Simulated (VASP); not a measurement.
# In₂Bi: crystal structure

In₂Bi, hexagonal, space group P6₃/mmc (No. 194), with a = 5.365 Å and c = 6.727 Å. Cell and atoms were relaxed with AM05 in VASP.

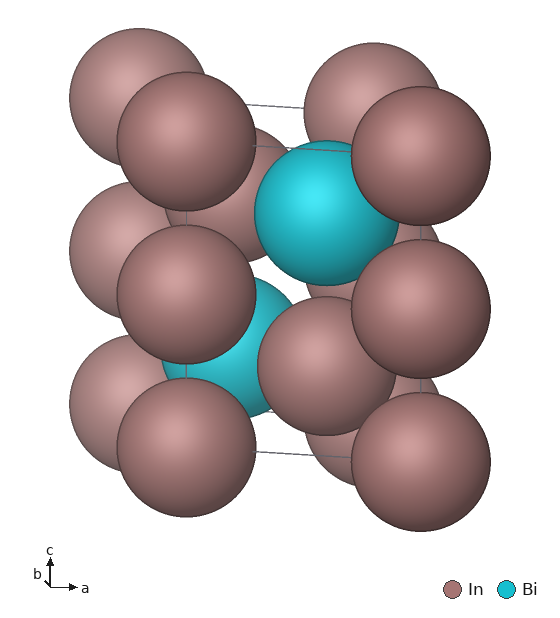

Balls are drawn so that nearest neighbours touch.

Of the 4 In atoms in the cell, 2 have eight In and six Bi neighbours, two at 3.36 Å and twelve at 3.52 Å. The other 2 have six In and five Bi neighbours, three at 3.10 Å and eight at 3.36–3.52 Å. Each Bi has 11 In neighbours, three at 3.10 Å and eight at 3.36–3.52 Å.

The conventional cell holds 2 formula units in 167.7 Å³, which makes a density of 8.69 g/cm³. The relaxed cell's volume is 1.3 % smaller than the measured one.

Measured cost: 2.1 min on 4 MPI ranks of AMD EPYC 9R45 (Zen 5), shared host (VASP, cell relaxation, AM05, In2Bi, 6 atoms, k-mesh 5×5×4, cutoff 520 eV).
